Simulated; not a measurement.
# AsF$_{3}$: molecular dynamics

The run: molecular dynamics of AsF$_{3}$, SMILES F[As](F)F. Method and program: RKS PBE-d4/def2-SVP.

The geometry comes from this level: PBE0-D4/def2-TZVP. Figures and captions count atoms from 1; the log counts them from 0 in places.

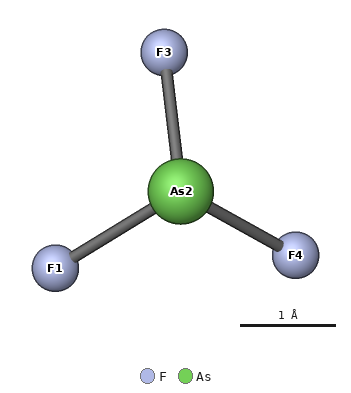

*The input geometry (ball-and-stick view, seen at a tilt; atoms are numbered from 1 in the order of the input).*

Bond lengths as drawn: As–F 1.72 Å.

**Results in brief**

```tsv
quantity	value
outcome	finished
mean temperature over the second half	467 K
trajectory	20 steps, 40 fs
ensemble	nvt_nose_hoover
temperature in the input	1500 K
time step	2 fs
potential energy (last step)	−68962.9211 eV
mean-field energy (last step)	−68962.8585 eV
dispersion energy (last step)	−0.0626 eV
SCF solution under orbital rotations (last step)	stable
largest force (length of the vector) (last step)	2.272 eV/Å
dipole moment (last step)	1.92 D
hardware	4 threads of Arm Neoverse V1, 23 GiB of memory available, shared host
wall time	8.5 s (CPU time 30 s)
peak memory	0.14 GiB
```

So short a trajectory is not equilibrated. The mean temperature stays far from the 1500 K of the thermostat over the second half: the run isn't equilibrated.

**Input file**
```yaml
crystal:
  periodic: [false, false, false]
  atoms:
    - {symbol: F, position_ang: [-0.445814, 0.395617, 1.362608]}
    - {symbol: As, position_ang: [-0.462064, -0.457349, -0.125656]}
    - {symbol: F, position_ang: [1.203968, -0.865849, -0.112731]}
    - {symbol: F, position_ang: [-0.296099, 0.927581, -1.124221]}
basis:
  gaussian: {orbitals: def2-SVP}
hamiltonian: {xc: {name: PBE}, dispersion: d4}
md: {timestep: 2 fs, n_steps: 20, ensemble: nvt_nose_hoover, temperature: 1500, initial_velocities: maxwell_boltzmann, seed: 579}
```

Run as:
```bash
dft run in.yaml --threads 4 --pin off --events-out ev --progress --plain --max-ram 10444MiB
```

**Log**
```
Functional definition: PBE
  name "PBE"
  cite "Perdew, Burke & Ernzerhof, Phys. Rev. Lett. 77, 3865 (1996) doi:10.1103/PhysRevLett.77.3865"
  parent pbe
  parameter kappa = 0.804
  parameter beta = 0.06672455060314922
  exchange = pbe_x(kappa = kappa, mu = beta*pi^2/3)
  correlation = pbe_c(beta = beta)
807 factors; their error is unknown
mean field evaluation 1: about -68958.5009 eV, gradient 5.6e1 eV
mean field evaluation 2: about -68935.7529 eV, gradient 1.3e2 eV
mean field evaluation 4: about -68963.2363 eV, gradient 1.8e0 eV
mean field evaluation 8: about -68963.2459 eV, gradient 6.5e-2 eV
mean field evaluation 16: about -68963.1835 eV, gradient 2.2e-5 eV
mean field -68963.18347347 eV, -2534.3502477252 hartree, gradient 2.2e-5 eV, S^2 0.000000; 0 other end points of the search recorded, 0 dependent functions left out
the calculation of the forces begins
reference -68963.18349345 eV, -2534.3502484597 hartree; 30, 30 occupied and 44, 44 virtual orbitals, 807 factors
md step     0: t =     0.00 fs  T =  1500.0 K  F+E_penalty+E_count = -68963.24716953 eV  E_kin = 0.387780 eV  conserved = -68962.85938953 eV  (26 SCF iters)
these checks for a lower state are left out or cut short: starts, cluster_reference, orbital_swaps, neighbouring_geometries, increment
807 factors; their error is unknown
mean field -68963.18228898 eV, -2534.3502041961 hartree, gradient 3.5e-5 eV, S^2 0.000000; 0 other end points of the search recorded, 0 dependent functions left out
[... from here on the field's lines of each further geometry are left out, up to the last ...]
md step     1: t =     2.00 fs  T =  1495.4 K  F+E_penalty+E_count = -68963.24593687 eV  E_kin = 0.386603 eV  conserved = -68962.85933405 eV  (24 SCF iters)
md step     2: t =     4.00 fs  T =  1468.2 K  F+E_penalty+E_count = -68963.23876935 eV  E_kin = 0.379555 eV  conserved = -68962.85921641 eV  (25 SCF iters)
md step     3: t =     6.00 fs  T =  1424.1 K  F+E_penalty+E_count = -68963.22724645 eV  E_kin = 0.368146 eV  conserved = -68962.85911083 eV  (25 SCF iters)
md step     4: t =     8.00 fs  T =  1368.1 K  F+E_penalty+E_count = -68963.21273418 eV  E_kin = 0.353690 eV  conserved = -68962.85907703 eV  (25 SCF iters)
md step     5: t =    10.00 fs  T =  1301.7 K  F+E_penalty+E_count = -68963.19555625 eV  E_kin = 0.336525 eV  conserved = -68962.85911036 eV  (25 SCF iters)
md step     6: t =    12.00 fs  T =  1222.6 K  F+E_penalty+E_count = -68963.17506518 eV  E_kin = 0.316071 eV  conserved = -68962.85915236 eV  (26 SCF iters)
md step     7: t =    14.00 fs  T =  1128.1 K  F+E_penalty+E_count = -68963.15049532 eV  E_kin = 0.291634 eV  conserved = -68962.85913718 eV  (25 SCF iters)
md step     8: t =    16.00 fs  T =  1018.6 K  F+E_penalty+E_count = -68963.12193595 eV  E_kin = 0.263341 eV  conserved = -68962.85903495 eV  (25 SCF iters)
md step     9: t =    18.00 fs  T =   899.7 K  F+E_penalty+E_count = -68963.09079330 eV  E_kin = 0.232580 eV  conserved = -68962.85886306 eV  (25 SCF iters)
md step    10: t =    20.00 fs  T =   780.5 K  F+E_penalty+E_count = -68963.05954095 eV  E_kin = 0.201773 eV  conserved = -68962.85867178 eV  (24 SCF iters)
md step    11: t =    22.00 fs  T =   671.7 K  F+E_penalty+E_count = -68963.03096997 eV  E_kin = 0.173648 eV  conserved = -68962.85851864 eV  (25 SCF iters)
md step    12: t =    24.00 fs  T =   581.7 K  F+E_penalty+E_count = -68963.00731769 eV  E_kin = 0.150391 eV  conserved = -68962.85844739 eV  (24 SCF iters)
md step    13: t =    26.00 fs  T =   514.5 K  F+E_penalty+E_count = -68962.98959977 eV  E_kin = 0.133000 eV  conserved = -68962.85847592 eV  (26 SCF iters)
md step    14: t =    28.00 fs  T =   468.1 K  F+E_penalty+E_count = -68962.97733588 eV  E_kin = 0.121006 eV  conserved = -68962.85859221 eV  (26 SCF iters)
md step    15: t =    30.00 fs  T =   435.8 K  F+E_penalty+E_count = -68962.96873718 eV  E_kin = 0.112665 eV  conserved = -68962.85875655 eV  (26 SCF iters)
md step    16: t =    32.00 fs  T =   408.3 K  F+E_penalty+E_count = -68962.96133023 eV  E_kin = 0.105566 eV  conserved = -68962.85890785 eV  (26 SCF iters)
md step    17: t =    34.00 fs  T =   377.3 K  F+E_penalty+E_count = -68962.95289597 eV  E_kin = 0.097548 eV  conserved = -68962.85898082 eV  (26 SCF iters)
md step    18: t =    36.00 fs  T =   339.1 K  F+E_penalty+E_count = -68962.94246008 eV  E_kin = 0.087667 eV  conserved = -68962.85893098 eV  (26 SCF iters)
md step    19: t =    38.00 fs  T =   297.2 K  F+E_penalty+E_count = -68962.93094305 eV  E_kin = 0.076820 eV  conserved = -68962.85876295 eV  (25 SCF iters)
the calculation of the forces begins
reference -68962.85846512 eV, -2534.3383038889 hartree; 30, 30 occupied and 44, 44 virtual orbitals, 807 factors
807 factors; their error is unknown
mean field evaluation 128: about -68962.9208 eV, gradient 6.3e-2 eV
mean field -68962.85844536 eV, -2534.3383031627 hartree, gradient 2.7e-5 eV, S^2 0.000000; 1 other end points of the search recorded, 0 dependent functions left out
the calculation of the forces begins
reference -68962.85846512 eV, -2534.3383038888 hartree; 30, 30 occupied and 44, 44 virtual orbitals, 807 factors
md step    20: t =    40.00 fs  T =   261.6 K  F+E_penalty+E_count = -68962.92105246 eV  E_kin = 0.067639 eV  conserved = -68962.85854450 eV  (28 SCF iters)
```

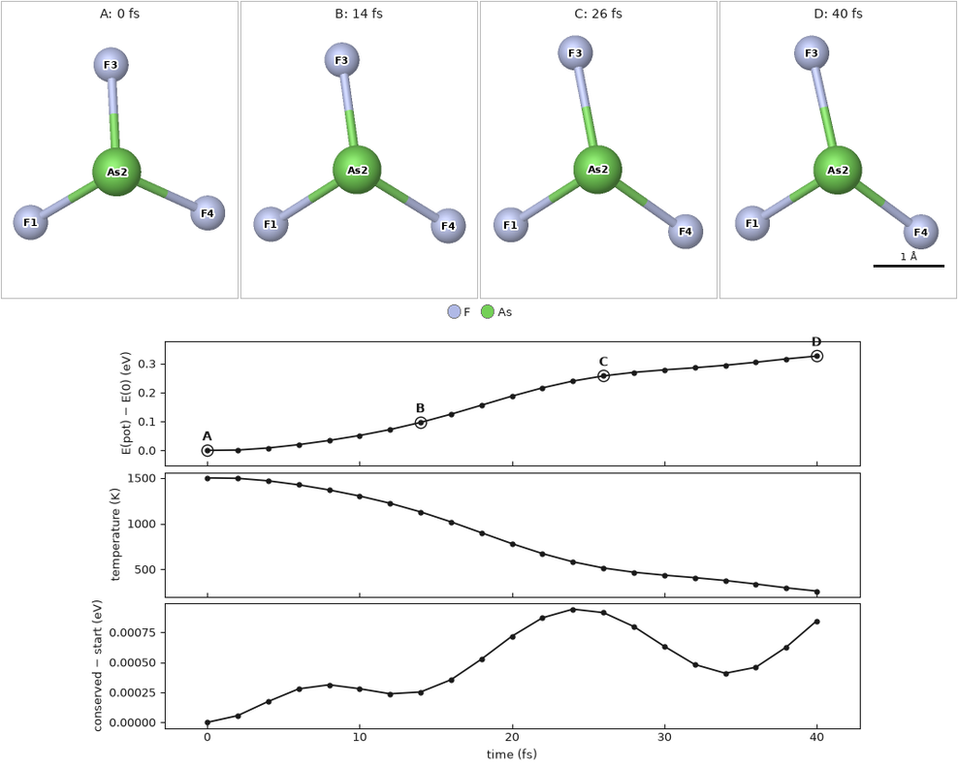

*Frames of the molecular dynamics (ball-and-stick, seen on its broad side) above the curves, on which the letters mark them.*

The trajectory kept here has 21 frames over 40 fs. The temperature starts at 1500 K, ranges from 262 to 1500 K and averages 467 K over the second half. The potential energy ends 0.326 eV above its first value. The conserved quantity stays within 0.00094 eV. After an unweighted best fit of the last frame on the first, the root-mean-square displacement is 0.21 Å.

```
Total energy: -68962.92107222 eV, -2534.3406046572 hartree
Atom 0 at    -0.424351     0.459343     1.301735 Å, force     0.058238     0.109024     0.823717 eV/Å
Atom 1 at    -0.413815    -0.435651    -0.173422 Å, force    -0.018211    -2.144870     0.750007 eV/Å
Atom 2 at     1.253235    -1.115859     0.065486 Å, force    -0.691710     0.977454    -0.480295 eV/Å
Atom 3 at    -0.557104     1.028297    -1.053198 Å, force     0.651683     1.058391    -1.093428 eV/Å
Dipole moment:    -0.273525    -0.230391    -0.178716 e Å
```

**Trajectory as extended XYZ (Å, eV, eV/Å), 21 frames, from step=0 to step=20**
```
4
Properties=species:S:1:pos:R:3:forces:R:3 step=0 time_fs=0.0 energy=-68963.24717 temperature=1500.0
F    -0.4458    0.3956    1.3626   -0.0446   0.5142   0.9778
As   -0.4621   -0.4573   -0.1257   -1.0668  -1.0559  -0.2901
F     1.2040   -0.8658   -0.1127    1.0560  -0.3273  -0.0065
F    -0.2961    0.9276   -1.1242    0.0554   0.8690  -0.6812
4
Properties=species:S:1:pos:R:3:forces:R:3 step=1 time_fs=2.0 energy=-68963.24594 temperature=1495.4
F    -0.4443    0.4027    1.3566   -0.0389   0.4630   0.9534
As   -0.4554   -0.4602   -0.1277   -1.4691  -0.6213  -0.4483
F     1.1960   -0.8816   -0.0996    1.4030  -0.3336  -0.0416
F    -0.3159    0.9474   -1.1234    0.1049   0.4919  -0.4634
4
Properties=species:S:1:pos:R:3:forces:R:3 step=2 time_fs=4.0 energy=-68963.23877 temperature=1468.2
F    -0.4428    0.4108    1.3525   -0.0344   0.3673   0.8559
As   -0.4495   -0.4634   -0.1299   -1.7567  -0.1336  -0.5513
F     1.1908   -0.8980   -0.0865    1.6381  -0.3268  -0.0674
F    -0.3355    0.9683   -1.1236    0.1530   0.0931  -0.2373
4
Properties=species:S:1:pos:R:3:forces:R:3 step=3 time_fs=6.0 energy=-68963.22725 temperature=1424.1
F    -0.4414    0.4196    1.3502   -0.0309   0.2353   0.6995
As   -0.4445   -0.4666   -0.1325   -1.8959   0.3544  -0.5867
F     1.1889   -0.9151   -0.0735    1.7260  -0.2960  -0.0876
F    -0.3548    0.9893   -1.1242    0.2008  -0.2936  -0.0251
4
Properties=species:S:1:pos:R:3:forces:R:3 step=4 time_fs=8.0 energy=-68963.21273 temperature=1368.1
F    -0.4400    0.4289    1.3493   -0.0285   0.0787   0.5033
As   -0.4405   -0.4697   -0.1353   -1.8727   0.7990  -0.5545
F     1.1906   -0.9328   -0.0607    1.6530  -0.2336  -0.1075
F    -0.3736    1.0097   -1.1249    0.2481  -0.6441   0.1587
4
Properties=species:S:1:pos:R:3:forces:R:3 step=5 time_fs=10.0 energy=-68963.19556 temperature=1301.7
F    -0.4387    0.4384    1.3494   -0.0271  -0.0890   0.2884
As   -0.4374   -0.4723   -0.1384   -1.6978   1.1712  -0.4640
F     1.1956   -0.9509   -0.0482    1.4311  -0.1382  -0.1315
F    -0.3920    1.0289   -1.1252    0.2939  -0.9440   0.3071
4
Properties=species:S:1:pos:R:3:forces:R:3 step=6 time_fs=12.0 energy=-68963.17507 temperature=1222.6
F    -0.4375    0.4477    1.3501   -0.0269  -0.2549   0.0744
As   -0.4353   -0.4743   -0.1418   -1.4046   1.4555  -0.3296
F     1.2036   -0.9694   -0.0359    1.0943  -0.0147  -0.1625
F    -0.4098    1.0461   -1.1250    0.3372  -1.1859   0.4177
4
Properties=species:S:1:pos:R:3:forces:R:3 step=7 time_fs=14.0 energy=-68963.15049 temperature=1128.1
F    -0.4363    0.4564    1.3509   -0.0275  -0.4079  -0.1225
As   -0.4338   -0.4756   -0.1453   -1.0392   1.6480  -0.1679
F     1.2137   -0.9878   -0.0239    0.6890   0.1277  -0.2008
F    -0.4268    1.0609   -1.1238    0.3778  -1.3678   0.4912
4
Properties=species:S:1:pos:R:3:forces:R:3 step=8 time_fs=16.0 energy=-68963.12194 temperature=1018.6
F    -0.4352    0.4644    1.3515   -0.0285  -0.5397  -0.2901
As   -0.4329   -0.4761   -0.1489   -0.6493   1.7515   0.0054
F     1.2253   -1.0060   -0.0123    0.2622   0.2782  -0.2450
F    -0.4432    1.0729   -1.1217    0.4155  -1.4900   0.5297
4
Properties=species:S:1:pos:R:3:forces:R:3 step=9 time_fs=18.0 energy=-68963.09079 temperature=899.7
F    -0.4341    0.4712    1.3516   -0.0293  -0.6444  -0.4203
As   -0.4323   -0.4756   -0.1526   -0.2748   1.7710   0.1776
F     1.2374   -1.0237   -0.0013   -0.1468   0.4269  -0.2925
F    -0.4586    1.0819   -1.1185    0.4508  -1.5535   0.5352
4
Properties=species:S:1:pos:R:3:forces:R:3 step=10 time_fs=20.0 energy=-68963.05954 temperature=780.5
F    -0.4331    0.4767    1.3507   -0.0292  -0.7184  -0.5076
As   -0.4318   -0.4742   -0.1561    0.0559   1.7109   0.3389
F     1.2492   -1.0405    0.0092   -0.5107   0.5663  -0.3402
F    -0.4732    1.0878   -1.1142    0.4840  -1.5588   0.5089
4
Properties=species:S:1:pos:R:3:forces:R:3 step=11 time_fs=22.0 energy=-68963.03097 temperature=671.7
F    -0.4321    0.4808    1.3488   -0.0278  -0.7596  -0.5491
As   -0.4314   -0.4720   -0.1594    0.3259   1.5736   0.4830
F     1.2599   -1.0562    0.0190   -0.8134   0.6916  -0.3853
F    -0.4868    1.0904   -1.1089    0.5153  -1.5056   0.4514
4
Properties=species:S:1:pos:R:3:forces:R:3 step=12 time_fs=24.0 energy=-68963.00732 temperature=581.7
F    -0.4312    0.4834    1.3458   -0.0243  -0.7673  -0.5433
As   -0.4307   -0.4689   -0.1626    0.5283   1.3596   0.6062
F     1.2691   -1.0704    0.0280   -1.0484   0.8002  -0.4257
F    -0.4994    1.0901   -1.1027    0.5444  -1.3925   0.3628
4
Properties=species:S:1:pos:R:3:forces:R:3 step=13 time_fs=26.0 energy=-68962.98960 temperature=514.5
F    -0.4304    0.4843    1.3417   -0.0187  -0.7414  -0.4897
As   -0.4298   -0.4652   -0.1654    0.6624   1.0690   0.7071
F     1.2761   -1.0831    0.0362   -1.2147   0.8909  -0.4600
F    -0.5109    1.0869   -1.0957    0.5710  -1.2185   0.2426
4
Properties=species:S:1:pos:R:3:forces:R:3 step=14 time_fs=28.0 energy=-68962.97734 temperature=468.1
F    -0.4296    0.4838    1.3366   -0.0108  -0.6830  -0.3895
As   -0.4285   -0.4608   -0.1678    0.7311   0.7030   0.7856
F     1.2806   -1.0940    0.0434   -1.3146   0.9634  -0.4873
F    -0.5212    1.0812   -1.0882    0.5943  -0.9834   0.0911
4
Properties=species:S:1:pos:R:3:forces:R:3 step=15 time_fs=30.0 energy=-68962.96874 temperature=435.8
F    -0.4288    0.4819    1.3307   -0.0009  -0.5940  -0.2452
As   -0.4269   -0.4561   -0.1698    0.7389   0.2669   0.8418
F     1.2825   -1.1029    0.0497   -1.3516   1.0175  -0.5069
F    -0.5303    1.0735   -1.0805    0.6136  -0.6904  -0.0897
4
Properties=species:S:1:pos:R:3:forces:R:3 step=16 time_fs=32.0 energy=-68962.96133 temperature=408.3
F    -0.4280    0.4788    1.3243    0.0107  -0.4781  -0.0620
As   -0.4249   -0.4513   -0.1715    0.6907  -0.2267   0.8754
F     1.2817   -1.1098    0.0549   -1.3294   1.0526  -0.5185
F    -0.5382    1.0644   -1.0730    0.6280  -0.3478  -0.2950
4
Properties=species:S:1:pos:R:3:forces:R:3 step=17 time_fs=34.0 energy=-68962.95290 temperature=377.3
F    -0.4272    0.4747    1.3178    0.0232  -0.3407   0.1514
As   -0.4225   -0.4465   -0.1726    0.5899  -0.7550   0.8856
F     1.2781   -1.1145    0.0591   -1.2507   1.0677  -0.5217
F    -0.5449    1.0546   -1.0661    0.6376   0.0281  -0.5152
4
Properties=species:S:1:pos:R:3:forces:R:3 step=18 time_fs=36.0 energy=-68962.94246 temperature=339.1
F    -0.4263    0.4699    1.3115    0.0359  -0.1898   0.3822
As   -0.4198   -0.4422   -0.1733    0.4383  -1.2832   0.8699
F     1.2720   -1.1171    0.0623   -1.1175   1.0615  -0.5165
F    -0.5503    1.0448   -1.0602    0.6432   0.4115  -0.7357
4
Properties=species:S:1:pos:R:3:forces:R:3 step=19 time_fs=38.0 energy=-68962.93094 temperature=297.2
F    -0.4254    0.4646    1.3060    0.0479  -0.0358   0.6133
As   -0.4169   -0.4385   -0.1736    0.2360  -1.7643   0.8255
F     1.2636   -1.1175    0.0644   -0.9308   1.0320  -0.5027
F    -0.5543    1.0358   -1.0557    0.6469   0.7680  -0.9361
4
Properties=species:S:1:pos:R:3:forces:R:3 step=20 time_fs=40.0 energy=-68962.92105 temperature=261.6
F    -0.4244    0.4593    1.3017    0.0582   0.1090   0.8237
As   -0.4138   -0.4357   -0.1734   -0.0182  -2.1449   0.7500
F     1.2532   -1.1159    0.0655   -0.6917   0.9775  -0.4803
F    -0.5571    1.0283   -1.0532    0.6517   1.0584  -1.0934
```

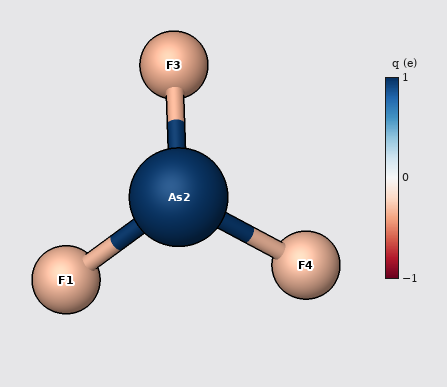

*Mulliken charges, as the colour of each atom (ball-and-stick view, seen at a tilt; atoms are numbered from 1 in the order of the input).*

By element: F −0.34 to −0.31 and As +0.96 e.
